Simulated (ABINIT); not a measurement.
# Electron bands of NaHF₂

NaHF₂ (space group R3̄m, No. 166), with a = 3.474 Å and c = 13.750 Å. The bands below were calculated in ABINIT with the PBEsol functional (a plane-wave cutoff of 1034 eV). Dots are the computed points. Zero is the top of the valence band.

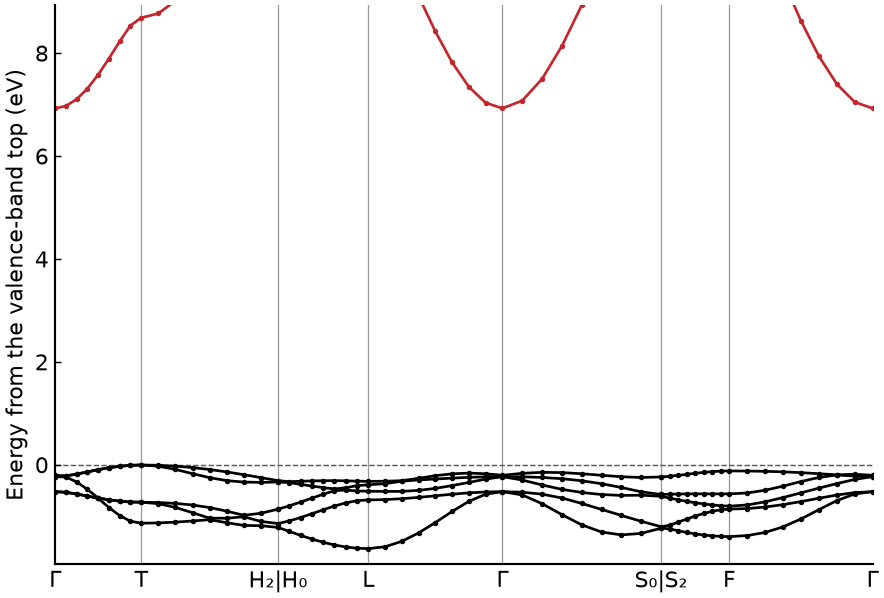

**Where on the path is the highest filled state?** At T.

**Where does the lowest empty state lie?** At Γ.

**Is the gap on this path direct, and how large is it?** Indirect, 6.93 eV; the smallest vertical gap is 7.13 eV.

PBEsol as a rule gives too small a gap, so the measured one is probably larger.

Wall times in the study that this comes from, which may hold more runs than are used here (ABINIT, PBEsol, NaHF2, 4 atoms, cutoff 38 Ha), all on 4 MPI ranks of Arm Neoverse V1, shared host:

| run | k-mesh | wall time |
| --- | --- | --- |
| SCF | 8×8×8 | 73 s |
| bands | – | 23 s |

Each time is that of one step. Some steps read the files of earlier runs, which need not all be listed here.
